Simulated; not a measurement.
System: WAu.

```yaml
crystal:
  lattice:
    - [2.69302, 2.69302, 0.00000]
    - [-2.69302, 2.69302, 0.00000]
    - [0.00000, 0.00000, 5.49596]
  atoms:
    - { symbol: W, position: [0.00000, 0.00000, 0.00000] }
    - { symbol: W, position: [0.50000, 0.50000, 0.50000] }
    - { symbol: Au, position: [0.00000, 0.50000, 0.25000] }
    - { symbol: Au, position: [0.50000, 0.00000, 0.75000] }
```

Space group I-4m2; a structure from a database of computed crystals, not necessarily the ambient phase; a generated structure, not necessarily the stable one; computed pressure about 44 GPa in this cell.

Method: Kohn-Sham DFT of a periodic cell, PBE, built-in PAW.

Question: What can the converged valence pseudo-density and electron localisation function tell about the bonding?

Answer: W–Au (2.35 Å): ρ at the midpoint is about 0.86 e/Å³; the ELF is about 0.40 at the midpoint.

Question: Does the calculation make it a metal, or give it a gap?

Answer: It is gapless in this calculation (a metal or semimetal).

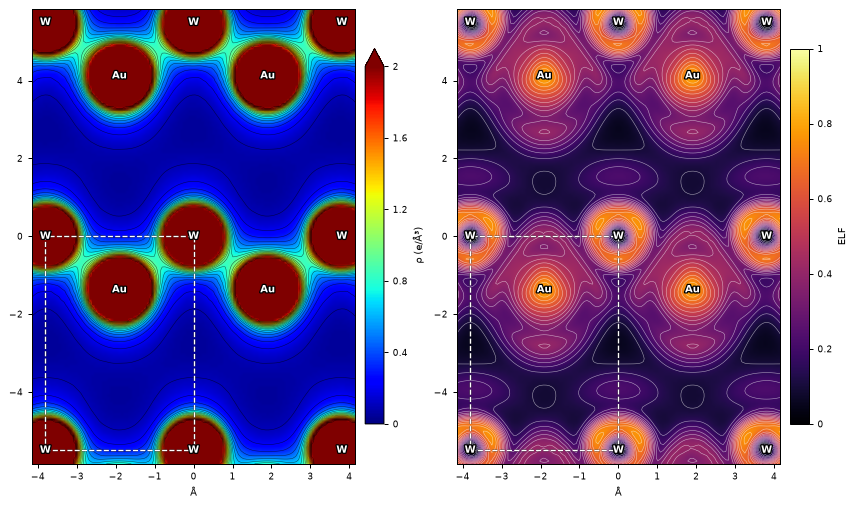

Computed valence pseudo-density and electron localisation function on the (010) plane of the conventional cell, in this order. 

The PBE relaxation behind this (2 atoms in its input) took 3.4 s on 2 threads of Arm Neoverse V1, with a peak memory of 0.37 GiB. Command: `dft run input.yaml --threads 2 --pin off --max-ram 5632MiB --backend cpu --events-out ev --progress --plain --runs-dir out`. The host was shared, and the program was a development build.
